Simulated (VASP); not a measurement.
# Electronic density of states of Ga

Gallium (Ga), orthorhombic, space group Cmce (No. 64), with a = 4.497 Å, b = 7.512 Å and c = 4.479 Å. Calculated in VASP with the PBEsol functional (7 × 7 × 7 k-points). Zero is the Fermi level.

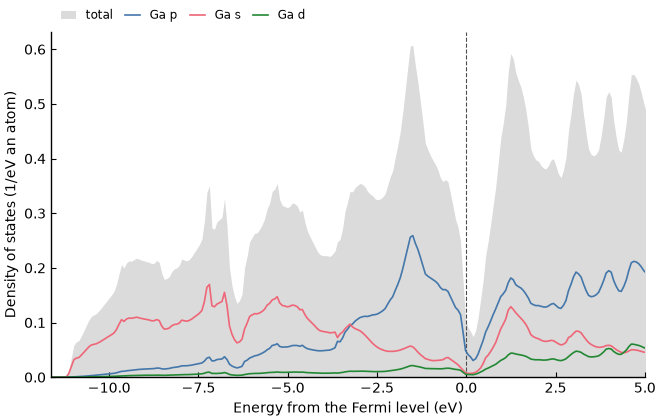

At the Fermi level there are 0.097 states per eV and atom. That is little: over the 2 eV below, the mean is 0.41, so the Fermi level sits in a dip. The filled states reach without a break from zero down to about −11.1 eV and hold 3 electrons an atom. The uppermost eV alone is mainly Ga p (about 45 %). The run's other 10 electrons an atom lie deeper. Shares are parts of the total, and like the curves by orbital they count only what lies inside spheres round the atoms.

The run (VASP, SCF and DOS, PBEsol, Ga, 4 atoms, k-mesh 7×7×7, cutoff 400 eV) took 14 s on 4 MPI ranks of Intel Xeon 6975P-C (Granite Rapids), shared host.
